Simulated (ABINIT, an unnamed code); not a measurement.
# SiC (Moissanite 3C): elastic constants by linear response, part 2 of 4

How stiff is SiC (Moissanite 3C), and how do its ions respond?

ABINIT 10.8.3; DFT LDA, scalar-relativistic, plane waves, PseudoDojo norm-conserving pseudopotentials.

So far. Step 3 (Relaxation): The volume changes by -2.2 % in this run and stands -2.2 % from the first cell. The relaxed cell has a = 4.326 Å (conventional setting).

## (6) Linear response at Γ

The derivative of the wavefunctions by k comes first, since the response to a field is built on it; then the field and the displacements that symmetry doesn't supply are solved at q = 0. Strain perturbations add the elastic and piezoelectric tensors.

It reads the wavefunctions written in step 4.

File dfpt_gamma.abi:

```
ndtset 2

# common to the responses
getwfk_filepath "gso_WFK"
kptopt 2
nqpt 1
qpt 0.0 0.0 0.0
asr 0
chneut 0

# d/dk
rfelfd1 2
rfdir1 1 1 1
iscf1 -3
tolwfr1 1.0d-20

# displacements, field, strain
rfphon2 1
rfatpol2 1 2
rfdir2 1 1 1
rfelfd2 3
getddk2 1
rfstrs2 3
tolvrs2 1.0d-10
prtwf2 0

# basis, mesh and filling
ecut 48.0
ecutsm 3.0
ngkpt 8 8 8
nshiftk 4
shiftk 
    0.5 0.5 0.5
    0.5 0.0 0.0
    0.0 0.5 0.0
    0.0 0.0 0.5
istwfk *1
occopt 1
nband 4
nstep 100
diemac 9.0
prtebands 0
prtgsr 0
useylm 1

# cell and atoms
acell 5.780195898 5.780195898 5.780195898
rprim 
    -0.7071067812 0.0 0.7071067812
    0.0 0.7071067812 0.7071067812
    -0.7071067812 0.7071067812 0.0
ntypat 2
znucl 14 6
natom 2
typat 1 2
xred 
    0.0 0.0 0.0
    0.25 0.25 0.25
pp_dirpath "./pseudo"
pseudos "Si.upf, C.upf"
```

Command:

```bash
> OMP_NUM_THREADS=1 mpirun -n 4 abinit dfpt_gamma.abi > dfpt_gamma.log
```

Numbers of over 12 decimals in the logs are rounded to 6 here.

dfpt_gamma.abo, the main output file:

```text
[banners, grids, parts of the stress and lines that vanish by symmetry left out]
- input  file    -> dfpt_gamma.abi
- output file    -> dfpt_gamma.abo
- root for input  files -> dfpt_gammai
[...]
DATASET    1 : space group F-4 3 m (#216); Bravais cF (face-center cubic)
[...]
nfft =       64000          nkpt =        1024
[...]
DATASET    2 : space group F-4 3 m (#216); Bravais cF (face-center cubic)
[...]
nfft =       64000          nkpt =        1024
[...]
== DATASET  1 ==================================================================
[...]
cutoff_energies: {ecut:  48.0, pawecutdg:  -1.0, }
[...]
-  6.00000   4.00000  180309                  znucl, zion, pspdat
[...]
Perturbation : derivative vs k along direction   1
[...]
-ETOT  1  -13.935238420790     -1.394E+01 3.306E-01 0.000E+00
 ETOT  2  -13.979900295448     -4.466E-02 3.206E-03 0.000E+00
 ETOT  3  -13.980208230157     -3.079E-04 3.029E-05 0.000E+00
 ETOT  4  -13.980211023958     -2.794E-06 3.464E-07 0.000E+00
 ETOT  5  -13.980211052772     -2.881E-08 4.228E-09 0.000E+00
[...]
At SCF step   12   max residual=  9.99E-21 < tolwfr=  1.00E-20 =>converged.
[...]
Perturbation : derivative vs k along direction   2
[...]
-ETOT  1  -13.935238420622     -1.394E+01 3.306E-01 0.000E+00
[...]
At SCF step   12   max residual=  1.00E-20 < tolwfr=  1.00E-20 =>converged.
[...]
Perturbation : derivative vs k along direction   3
[...]
-ETOT  1  -13.935238420454     -1.394E+01 3.306E-01 0.000E+00
[...]
At SCF step   12   max residual=  1.00E-20 < tolwfr=  1.00E-20 =>converged.
[...]
1        1       1.9220905757    0.0000000000
     1        2      -0.9610452879    0.0000000000
     1        3      -0.9610452879   -0.0000000000
     2        1      -0.9610452879    0.0000000000
     2        2       1.9220905757   -0.0000000000
     2        3       0.9610452879    0.0000000000
     3        1      -0.9610452879   -0.0000000000
     3        2       0.9610452879    0.0000000000
     3        3       1.9220905757    0.0000000000
[...]
== DATASET  2 ==================================================================
[...]
cutoff_energies: {ecut:  48.0, pawecutdg:  -1.0, }
[...]
Perturbation : displacement of atom   1   along direction   1
[...]
-ETOT  1   6.887971     -4.533E+01 3.152E-01 5.383E+02
[...]
At SCF step    9       vres2   =  1.13E-12 < tolvrs=  1.00E-10 =>converged.
[...]
Perturbation : displacement of atom   2   along direction   1
[...]
-ETOT  1   8.837677     -5.692E+02 1.610E+00 9.303E+03
[...]
At SCF step    9       vres2   =  9.19E-11 < tolvrs=  1.00E-10 =>converged.
[...]
Perturbation : homogeneous electric field along direction   1
[...]
-ETOT  1  -110.45680167309     -1.105E+02 5.211E+00 1.479E+04
[...]
At SCF step    9       vres2   =  9.22E-11 < tolvrs=  1.00E-10 =>converged.
[...]
-ETOT  1   2.314911     -6.502E+00 3.135E-01 2.158E+03
[...]
At SCF step    9       vres2   =  5.36E-11 < tolvrs=  1.00E-10 =>converged.
[...]
-ETOT  1   2.314967     -6.502E+00 3.135E-01 2.158E+03
[...]
-ETOT  1   2.314833     -6.503E+00 3.135E-01 2.158E+03
[...]
-ETOT  1   1.854907     -5.461E+00 1.775E-01 3.830E+03
[...]
-ETOT  1   1.854909     -5.461E+00 1.775E-01 3.830E+03
[...]
At SCF step    8       vres2   =  8.47E-12 < tolvrs=  1.00E-10 =>converged.
[...]
-ETOT  1   1.854914     -5.461E+00 1.775E-01 3.830E+03
[...]
ETOT  7   1.321072     -2.652E-10 6.025E-12 1.128E-08
 ETOT  8   1.321072     -3.379E-12 8.891E-14 8.349E-12
 At SCF step    8       vres2   =  8.35E-12 < tolvrs=  1.00E-10 =>converged.
[...]
Dielectric tensor, in cartesian coordinates,
[...]
1    4   1    4         6.8699886540        -0.0000000000
   1    4   2    4         0.0000000000        -0.0000000000
   1    4   3    4         0.0000000000        -0.0000000000
   2    4   1    4         0.0000000000        -0.0000000000
   2    4   2    4         6.8699886540        -0.0000000000
   2    4   3    4        -0.0000000000        -0.0000000000
   3    4   1    4         0.0000000000        -0.0000000000
   3    4   2    4        -0.0000000000        -0.0000000000
   3    4   3    4         6.8699886540        -0.0000000000
  Effective charges, in cartesian coordinates,
[...]
1    1   1    4         2.7222830442         0.0000000000
   2    1   1    4        -0.0000000000         0.0000000000
   3    1   1    4         0.0000000000         0.0000000000
   1    2   1    4        -2.7223468115         0.0000000000
   2    2   1    4        -0.0000000000         0.0000000000
[...]
Effective charges, in cartesian coordinates,
[...]
Rigid-atom elastic tensor , in cartesian coordinates,
[...]
Rigid-atom proper piezoelectric tensor, in cartesian coordinates,
[...]
2    4   2    6         0.0158187366         0.0000000000
   2    4   3    6         0.0000000000         0.0000000000
   3    4   1    5        -0.0000000000         0.0000000000
   3    4   2    5         0.0000000000         0.0000000000
   3    4   3    5         0.0000000000         0.0000000000
   3    4   1    6         0.0000000000         0.0000000000
   3    4   2    6         0.0000000000         0.0000000000
   3    4   3    6         0.0158187366         0.0000000000
  Phonon wavevector (reduced coordinates) :  0.00000  0.00000  0.00000
 Phonon energies in Hartree :
[...]
Phonon frequencies in cm-1    :
-  3.701784E-01  3.701785E-01  3.701789E-01  7.979762E+02  7.979762E+02
-  7.979762E+02
  Phonon at Gamma, with non-analyticity in the
[...]
Phonon energies in Hartree :
[...]
Phonon frequencies in cm-1    :
-  3.701784E-01  3.701785E-01  3.702095E-01  7.979762E+02  7.979762E+02
-  9.739434E+02
  Phonon at Gamma, with non-analyticity in the
[...]
Phonon energies in Hartree :
[...]
Phonon frequencies in cm-1    :
-  3.701784E-01  3.701789E-01  3.702092E-01  7.979762E+02  7.979762E+02
-  9.739434E+02
  Phonon at Gamma, with non-analyticity in the
[...]
Phonon energies in Hartree :
[...]
Phonon frequencies in cm-1    :
-  3.701785E-01  3.701789E-01  3.702090E-01  7.979762E+02  7.979762E+02
-  9.739434E+02
[...]
fcart2     0.0000000000E+00  0.0000000000E+00  0.0000000000E+00
           strten2     0.0000000000E+00  0.0000000000E+00  0.0000000000E+00
================================================================================
```

Read from the output:

| Property | Result |
| --- | --- |
| miss of the charge sum rule | 6.38e-5 e |
| largest acoustic frequency at the zone centre before the sum rule | 0.37 cm⁻¹ |
| highest optical zone-centre mode (no LO-TO term) | 798.0 cm⁻¹ |
| lowest optical zone-centre mode | 798.0 cm⁻¹ |
| mean high-frequency dielectric constant | 6.87 |
| largest Born charge in size (third of the trace) | 2.722 e |

Born charge (rows field, columns displacement), before the sum rule (e), principal values of the symmetric part by kind of site:

| atom | atoms with these values | low | middle | high | mean |
| --- | --- | --- | --- | --- | --- |
| Si1 | 1 | 2.72 | 2.72 | 2.72 | 2.72 |
| C2 | 1 | -2.72 | -2.72 | -2.72 | -2.72 |

In full for Si1:

```
2.72 0.00 0.00
0.00 2.72 0.00
0.00 0.00 2.72
```

High-frequency dielectric tensor:

```
6.87 0.00 0.00
0.00 6.87 0.00
0.00 0.00 6.87
```

The acoustic modes at Γ come out as far as 0.4 cm⁻¹ from zero, where they should vanish, a small numerical error; the Born charges miss their sum rule by 6.4e-5 e, which is good.

## (7) Modes with the sum rule

anaddb reads the merged derivatives, imposes the acoustic sum rule and charge neutrality, and adds the LO-TO term along chosen directions. Relaxed-ion constants follow from the clamped ones, the internal strain and the force constants.

File anaddb.abi:

```
ddb_filepath "gamma_DDB"
output_file "anaddb.abo"
outdata_prefix "anaddb"
asr 1
chneut 1
enunit 2
eivec 1
nph1l 1
qph1l 0.0 0.0 0.0 1.0
dieflag 3
nph2l 3
qph2l 
    1.0 0.0 0.0 0.0
    0.0 0.0 1.0 0.0
    1.0 1.0 1.0 0.0
elaflag 3
instrflag 1
piezoflag 3
```

File mrgddb.in:

```
gamma_DDB
merged
2
dfpt_gammao_DS2_DDB
gso_DDB
```

Command:

```bash
> mrgddb < mrgddb.in > mrgddb.log
> OMP_NUM_THREADS=1 anaddb anaddb.abi > anaddb.log
```

anaddb.abo, the main output file:

```text
[banners, grids, parts of the stress and lines that vanish by symmetry left out]
-outvars_anaddb: echo values of input variables ----------------------

 Flags :
[...]
Dielectric Tensor and Effective Charges
[...]
Effective charge tensors after
[...]
Phonon wavevector (reduced coordinates) :  0.00000  0.00000  0.00000
 Phonon energies in Hartree :
[...]
Phonon energies in meV     :
-  0.000000E+00  0.000000E+00  0.000000E+00  9.893642E+01  9.893642E+01
-  9.893642E+01
 Phonon frequencies in cm-1    :
-  0.000000E+00  0.000000E+00  0.000000E+00  7.979760E+02  7.979760E+02
-  7.979760E+02
 Phonon frequencies in Thz     :
-  0.000000E+00  0.000000E+00  0.000000E+00  2.392272E+01  2.392272E+01
-  2.392272E+01
 Phonon energies in Kelvin  :
-  0.000000E+00  0.000000E+00  0.000000E+00  1.148109E+03  1.148109E+03
-  1.148109E+03
[...]
-  1  0.00000000E+00  0.00000000E+00  3.69884996E-03
-     0.00000000E+00  0.00000000E+00  0.00000000E+00
-  2  0.00000000E+00  0.00000000E+00  3.69885000E-03
-     0.00000000E+00  0.00000000E+00  0.00000000E+00
[...]
-  1  0.00000000E+00  3.69884996E-03  0.00000000E+00
-     0.00000000E+00  0.00000000E+00  0.00000000E+00
-  2  0.00000000E+00  3.69884999E-03  0.00000000E+00
-     0.00000000E+00  0.00000000E+00  0.00000000E+00
[...]
-  1  3.69884996E-03  0.00000000E+00  0.00000000E+00
-     0.00000000E+00  0.00000000E+00  0.00000000E+00
-  2  3.69884999E-03  0.00000000E+00  0.00000000E+00
-     0.00000000E+00  0.00000000E+00  0.00000000E+00
[...]
-  1  2.70879738E-07 -4.90303369E-07 -2.41888494E-03
-     0.00000000E+00  0.00000000E+00  0.00000000E+00
-  2 -6.33402117E-07  1.14648365E-06  5.65611460E-03
-     0.00000000E+00  0.00000000E+00  0.00000000E+00
[...]
-  1  8.85154839E-07  2.41888480E-03 -4.90204215E-07
-     0.00000000E+00  0.00000000E+00  0.00000000E+00
-  2 -2.06977071E-06 -5.65611426E-03  1.14625180E-06
-     0.00000000E+00  0.00000000E+00  0.00000000E+00
[...]
-  1  2.41888483E-03 -8.85099920E-07  2.71059134E-07
-     0.00000000E+00  0.00000000E+00  0.00000000E+00
-  2 -5.65611434E-03  2.06964229E-06 -6.33821600E-07
-     0.00000000E+00  0.00000000E+00  0.00000000E+00
[...]
-     1          0.000000    -0.000000    -0.000000     0.000000
-     2         -0.000000    -0.000000     0.000000     0.000000
-     3         -0.000000     0.000000     0.000000     0.000000
-     4          0.000400    -0.000724    -3.573470     3.573470
-     5          0.001308     3.573470    -0.000724     3.573470
-     6          3.573470    -0.001308     0.000400     3.573470
[...]
-   1     Real    0.0000E+00  0.0000E+00  0.0000E+00  0.0000E+00  0.0000E+00  0.0000E+00  0.0000E+00
[...]
-   2     Real    0.0000E+00  0.0000E+00  0.0000E+00  0.0000E+00  0.0000E+00  0.0000E+00  0.0000E+00
[...]
-   3     Real    0.0000E+00  0.0000E+00  0.0000E+00  0.0000E+00  0.0000E+00  0.0000E+00  0.0000E+00
[...]
-   4     Real    6.0602E-12  1.9855E-11  4.8324E-04 -1.0969E-11 -5.4116E-08  9.7952E-08  4.8324E-04
[...]
-   5     Real    6.4710E-11  4.8324E-04  1.9847E-11  1.7683E-07 -3.5837E-11 -9.7932E-08  4.8324E-04
[...]
-   6     Real    4.8324E-04  6.4702E-11  6.0682E-12 -1.7682E-07  5.4152E-08 -1.9815E-11  4.8324E-04
[...]
Phonon at Gamma, with non-analyticity in the
[...]
Phonon energies in Hartree :
[...]
Phonon energies in meV     :
-  0.000000E+00  0.000000E+00  0.000000E+00  9.893642E+01  9.893642E+01
-  1.207534E+02
 Phonon frequencies in cm-1    :
-  0.000000E+00  0.000000E+00  0.000000E+00  7.979760E+02  7.979760E+02
-  9.739417E+02
 Phonon frequencies in Thz     :
-  0.000000E+00  0.000000E+00  0.000000E+00  2.392272E+01  2.392272E+01
-  2.919804E+01
 Phonon energies in Kelvin  :
-  0.000000E+00  0.000000E+00  0.000000E+00  1.148109E+03  1.148109E+03
-  1.401285E+03
[...]
-  1  0.00000000E+00  0.00000000E+00  3.69884996E-03
-     0.00000000E+00  0.00000000E+00  0.00000000E+00
-  2  0.00000000E+00  0.00000000E+00  3.69885000E-03
-     0.00000000E+00  0.00000000E+00  0.00000000E+00
[...]
Phonon at Gamma, with non-analyticity in the
[...]
Phonon energies in Hartree :
[...]
Phonon energies in meV     :
-  0.000000E+00  0.000000E+00  0.000000E+00  9.893642E+01  9.893642E+01
-  1.207534E+02
 Phonon frequencies in cm-1    :
-  0.000000E+00  0.000000E+00  0.000000E+00  7.979760E+02  7.979760E+02
-  9.739417E+02
 Phonon frequencies in Thz     :
-  0.000000E+00  0.000000E+00  0.000000E+00  2.392272E+01  2.392272E+01
-  2.919804E+01
 Phonon energies in Kelvin  :
-  0.000000E+00  0.000000E+00  0.000000E+00  1.148109E+03  1.148109E+03
-  1.401285E+03
[...]
Phonon at Gamma, with non-analyticity in the
[...]
Phonon energies in Hartree :
[...]
Phonon energies in meV     :
-  0.000000E+00  0.000000E+00  0.000000E+00  9.893642E+01  9.893642E+01
-  1.207534E+02
 Phonon frequencies in cm-1    :
-  0.000000E+00  0.000000E+00  0.000000E+00  7.979760E+02  7.979760E+02
-  9.739417E+02
 Phonon frequencies in Thz     :
-  0.000000E+00  0.000000E+00  0.000000E+00  2.392272E+01  2.392272E+01
-  2.919804E+01
 Phonon energies in Kelvin  :
-  0.000000E+00  0.000000E+00  0.000000E+00  1.148109E+03  1.148109E+03
-  1.401285E+03
[...]
-  1  2.11213257E-07 -3.69884985E-03  8.86938934E-07
-     0.00000000E+00  0.00000000E+00  0.00000000E+00
-  2  2.11216672E-07 -3.69884988E-03  8.86942356E-07
-     0.00000000E+00  0.00000000E+00  0.00000000E+00
[...]
-  1  3.69884996E-03  2.11235355E-07  0.00000000E+00
-     0.00000000E+00  0.00000000E+00  0.00000000E+00
-  2  3.69884999E-03  2.11231942E-07  0.00000000E+00
-     0.00000000E+00  0.00000000E+00  0.00000000E+00
[...]
-  1  4.58594356E-04  1.43436467E-03 -1.89295903E-03
-     0.00000000E+00  0.00000000E+00  0.00000000E+00
-  2 -1.07233800E-03 -3.35399622E-03  4.42633422E-03
-     0.00000000E+00  0.00000000E+00  0.00000000E+00
[...]
-  1  1.92103123E-03 -1.35766998E-03 -5.63361254E-04
-     0.00000000E+00  0.00000000E+00  0.00000000E+00
-  2 -4.49197588E-03  3.17465989E-03  1.31731599E-03
-     0.00000000E+00  0.00000000E+00  0.00000000E+00
[...]
Direction                     Dielectric constant
[...]
Elastic Tensor (clamped ion) (unit:10^2GP):
[...]
Elastic Tensor (relaxed ion) (unit:10^2GP):
[...]
Calculation of the tensor related to piezoelectric effetc
[...]
Proper piezoelectric constants (clamped ion) (unit:c/m^2)
[...]
Proper piezoelectric constants (relaxed ion) (unit:c/m^2)
[...]
-0.00000000     -0.04233061     -0.00000000
      0.00000000      0.00000000     -0.04233061
-
```

Read from the output:

```
miss of the charge sum rule          : 6.40e-5 e
mean static dielectric constant      : 10.23
highest mode moved by the LO-TO term : 973.9 cm⁻¹
```

No LO-TO term; unit eigenvectors of the mass-weighted matrix, from anaddb's displacements. Modes at Γ, with each element's share of the kinetic energy:

```csv
mode,frequency (cm⁻¹),symmetry,Si %,C %
1,0.0,acoustic,70,30
2,0.0,acoustic,70,30
3,0.0,acoustic,70,30
4,798.0,T2,30,70
5,798.0,T2,30,70
6,798.0,T2,30,70
```

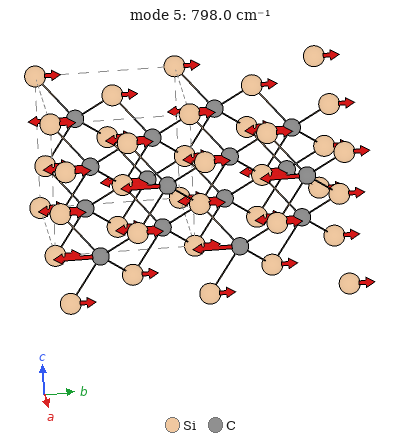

Displacement patterns of mode 5 at Γ; arrows are exaggerated. Bonds to atoms that aren't drawn are left out. 2×2×1 conventional cells are drawn. Some periodic images of atoms are drawn too.

Trace of the oscillator strength, degenerate modes summed. Lines of the infrared spectrum (strongest = 100):

```csv
position (cm⁻¹),lines merged,"IR intensity, relative"
798,3,100
```

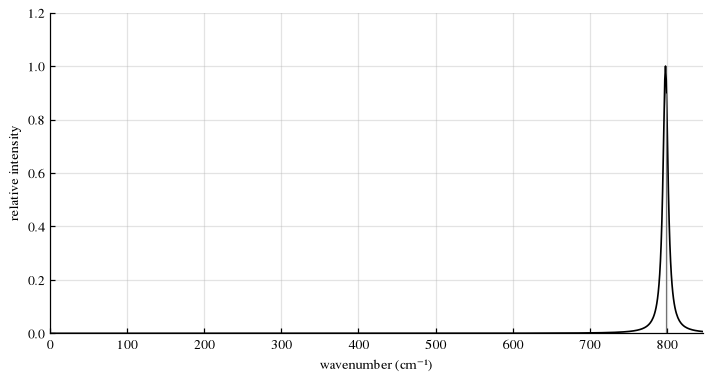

The infrared spectrum, broadened with Lorentzians of width 8 cm⁻¹; bars mark the lines.

Static dielectric tensor (ions relaxed, fixed cell):

```
10.23  0.00  0.00
 0.00 10.23  0.00
 0.00  0.00 10.23
```

C, clamped ions (GPa):

```
403.4 140.7 140.7   0.0   0.0   0.0
140.7 403.4 140.7   0.0   0.0   0.0
140.7 140.7 403.4   0.0   0.0   0.0
  0.0   0.0   0.0 284.6   0.0   0.0
  0.0   0.0   0.0   0.0 284.6   0.0
  0.0   0.0   0.0   0.0   0.0 284.6
```

C, relaxed ions (GPa):

```
403.4 140.7 140.7   0.0   0.0   0.0
140.7 403.4 140.7   0.0   0.0   0.0
140.7 140.7 403.4   0.0   0.0   0.0
  0.0   0.0   0.0 254.5   0.0   0.0
  0.0   0.0   0.0   0.0 254.5   0.0
  0.0   0.0   0.0   0.0   0.0 254.5
```

Piezoelectric e, clamped ions (C/m²). Tensor:

```
field along  xx  yy  zz      yz      xz      xy
          x   0   0   0  0.9051       0       0
          y   0   0   0       0  0.9051       0
          z   0   0   0       0       0  0.9051
```

Piezoelectric e, relaxed ions (C/m²). Tensor:

```csv
field along,xx,yy,zz,yz,xz,xy
x,0,0,0,-0.0423,0,0
y,0,0,0,0,-0.0423,0
z,0,0,0,0,0,-0.0423
```

The rule moves no optical mode by more than 0.1 cm⁻¹.

[end of part 2 of 4]

[Host names and launcher messages were left out of these logs when they were recorded.]

[Logs are printed without paths, hosts, clocks, repeated set-up lines and the standing remarks that a program may print on its own settings, such as how far it seeks lower states.]

[Hosts, paths, dates, database ids (printed as entryN), source tags and the programs' standing remarks are cut or masked in the printed files.]
